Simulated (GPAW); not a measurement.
# Local fields in the response of GaP

GaP, cubic, space group F4̄3m (No. 216); a = 5.451 Å. The run used LDA in GPAW, with local fields in the random-phase approximation (RPA), on a mesh of 16 × 16 × 16 k-points, with Lorentzian lines of 0.20 eV full width, widened afterwards by a Gaussian of 0.30 eV to dampen the ripples of the k-mesh.

An outer field makes the electrons answer unevenly within the cell, and that unevenness acts back on them. Leaving it out gives the dashed curve.

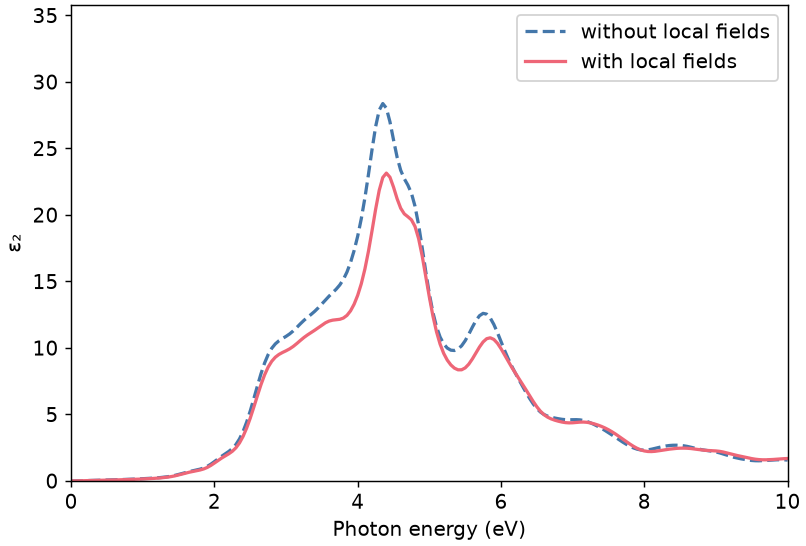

Local fields take the electrons' dielectric constant ε∞ from 11.19 to 10.05, a change of −10.1 %. Over the range shown they shrink the area under ε₂ by 11 %. The tallest peak of ε₂ stays near 4.4 eV while its height goes from 28.4 to 23.2.

Small bumps, above all near the onset, can be left over from the k-mesh. The attraction between electron and hole is left out; it would move strength to lower energies. The smallest gap of all, 1.46 eV on the mesh, is indirect; the weak absorption that sets in there needs phonons and is missing here. LDA as a rule gives too small gaps, so direct absorption probably starts at a higher energy in the real crystal.

Unless a measurement is named, the values are calculated.

Wall times in the study that this comes from, which may hold more runs than are used here (GPAW, LDA, GaP, 2 atoms, cutoff 250 eV), all on 1 thread of Intel Xeon Platinum 8559C (Emerald Rapids), shared host:

| run | k-mesh | local-field cutoff | wall time |
| --- | --- | --- | --- |
| SCF | 7×7×7 | – | 1.9 s |
| states at fixed density | 16×16×16 | – | 18 s |
| dielectric function | 16×16×16 | 60 eV | 4.3 s |

Each time is that of one step. Some steps read the files of earlier runs, which need not all be listed here.
